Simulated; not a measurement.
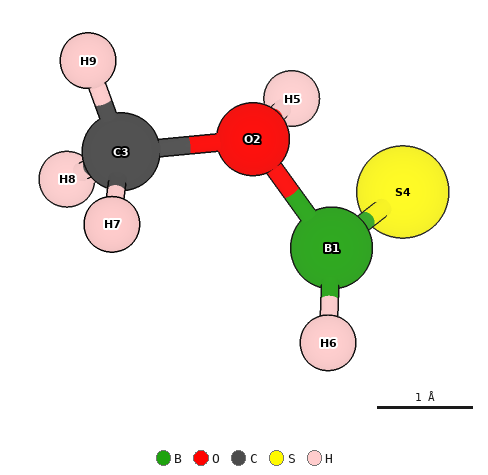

The structure as given in the input (ball-and-stick view, seen at a tilt; atoms are numbered from 1 in the order of the input).

## Single-point calculation of CH5BOS

System: CH5BOS.
Method: RKS PBE0-D4/def2-TZVPP.

The geometry is a transition state. The reaction was set up to form O2–H5 and to break B1–O2 and S4–H5 (atoms counted from 1 in the order of the input); sticks are drawn by distance alone. The geometry comes from this level: PBE0-D4/def2-TZVP.

### What the program printed
```
Functional definition: PBE0
  name "PBE0"
  cite "Adamo & Barone, J. Chem. Phys. 110, 6158 (1999) doi:10.1063/1.478522"
  cite "Perdew, Burke & Ernzerhof, Phys. Rev. Lett. 77, 3865 (1996) doi:10.1103/PhysRevLett.77.3865"
  parent pbe
  parameter a = 0.25
  parameter kappa = 0.804
  parameter beta = 0.06672455060314922
  exchange = (1 - a)*pbe_x(kappa = kappa, mu = beta*pi^2/3) + a*exact_x
  correlation = pbe_c(beta = beta)
1110 factors; their error is unknown
mean field evaluation 1: about -14666.7652 eV, gradient 4.3e1 eV
mean field evaluation 2: about -14664.2499 eV, gradient 5.7e1 eV
mean field evaluation 4: about -14670.6495 eV, gradient 2.1e0 eV
mean field evaluation 8: about -14670.6612 eV, gradient 5.3e-2 eV
mean field evaluation 16: about -14670.6683 eV, gradient 3.5e-5 eV
mean field -14670.66827858 eV, -539.1371151016 hartree, gradient 3.5e-5 eV, S^2 0.000000; 0 other end points of the search recorded, 0 dependent functions left out
reference -14670.66830742 eV, -539.1371161615 hartree; 20, 20 occupied and 185, 185 virtual orbitals, 1110 factors
Total energy: -14670.79662134 eV, -539.1418316113 hartree
```

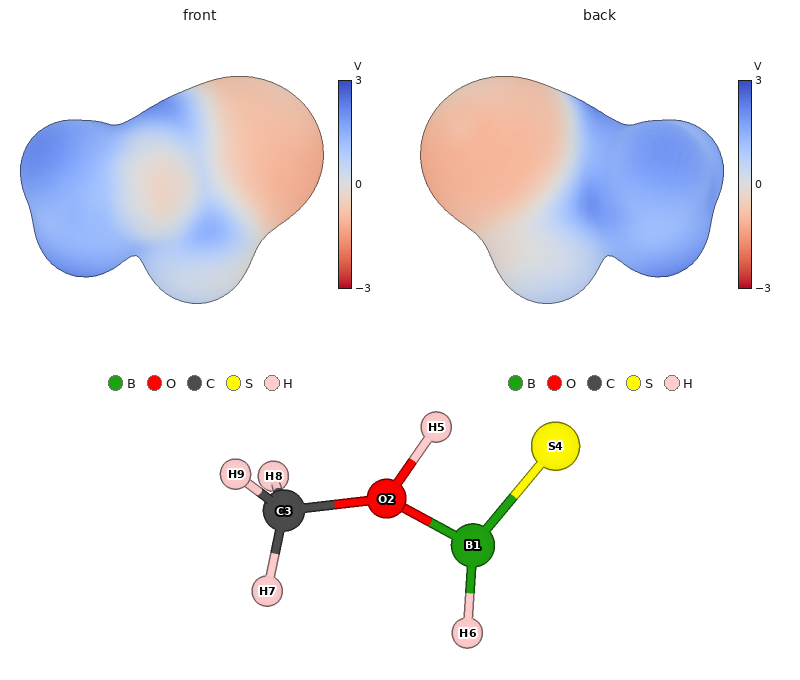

The electrostatic potential painted on the density surface at 0.004 e/bohr³, seen at a tilt and from behind; red is negative and blue positive. The bare structure is drawn below in the same view.

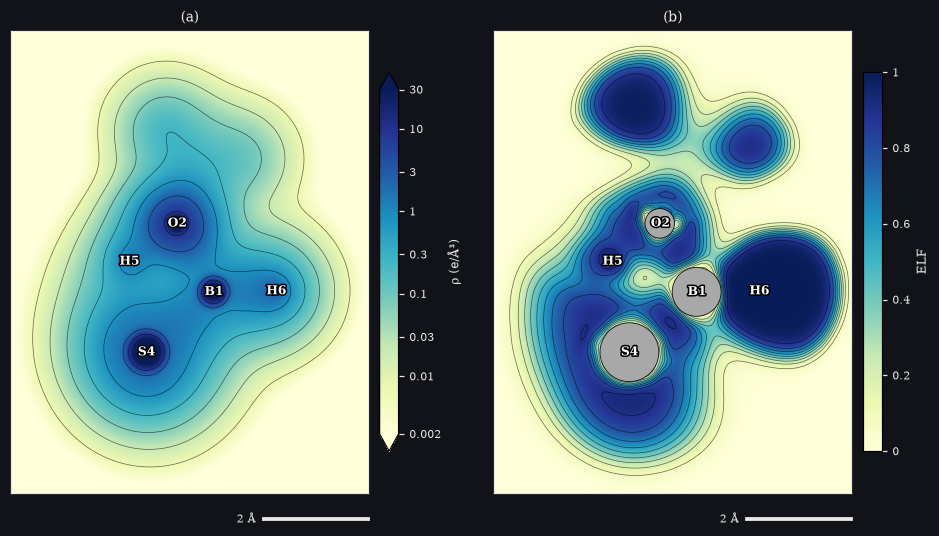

(a) electron density; (b) electron localisation function on the plane of atoms O2, B1 and S4. Grey discs, where drawn, cover atomic cores. B–O (1.49 Å): ρ is about 1.6 e/Å³ halfway; the ELF peaks at about 0.90 between the atoms (a shared but strongly polarised pair). O–H (1.17 Å): ρ at the midpoint is about 2.5 e/Å³, with its minimum of 1.3 e/Å³ about 0.9 Å from O; the ELF climbs to about 0.95 towards the hydrogen, as it does in any bond to H.

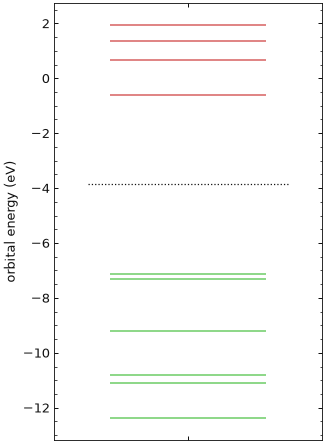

Orbital energies near the frontier; the dotted line parts filled from empty levels, and levels within 0.02 eV of each other stand side by side. Highest filled −7.12 eV, lowest empty −0.60 eV, 6.52 eV apart.

This output came from the following input.

### Input file
```yaml
crystal:
  periodic: [false, false, false]
  atoms:
    - {symbol: B, position_ang: [-1.057087, -0.728182, 0.503975]}
    - {symbol: O, position_ang: [-0.380866, 0.305068, -0.321001]}
    - {symbol: C, position_ang: [1.027189, 0.284159, -0.584430]}
    - {symbol: S, position_ang: [-1.959612, 0.192546, 1.648935]}
    - {symbol: H, position_ang: [-0.899481, 0.983208, 0.478784]}
    - {symbol: H, position_ang: [-0.842151, -1.868268, 0.242868]}
    - {symbol: H, position_ang: [1.274706, -0.672046, -1.044348]}
    - {symbol: H, position_ang: [1.585173, 0.405747, 0.346322]}
    - {symbol: H, position_ang: [1.252029, 1.097667, -1.271205]}
basis:
  gaussian: {orbitals: def2-TZVPP}
hamiltonian: {xc: pbe0, dispersion: d4}
output: {orbitals: {seedname: orbitals}}
```

Run as:
```bash
dft run in.yaml --threads 4 --pin off --events-out ev --progress --plain --max-ram 9574MiB
```

### Key numbers

| quantity | value |
| --- | --- |
| outcome | converged |
| total energy | −14670.7966 eV |
| mean-field energy | −14670.6683 eV |
| dispersion energy | −0.1283 eV |
| SCF solution under orbital rotations | stable |
| HOMO | −7.12 eV |
| LUMO | −0.60 eV |
| hardware | 4 threads of Arm Neoverse V1, 23 GiB of memory available, shared host |
| wall time | 1.9 s (CPU time 6.9 s) |
| peak memory | 0.39 GiB |
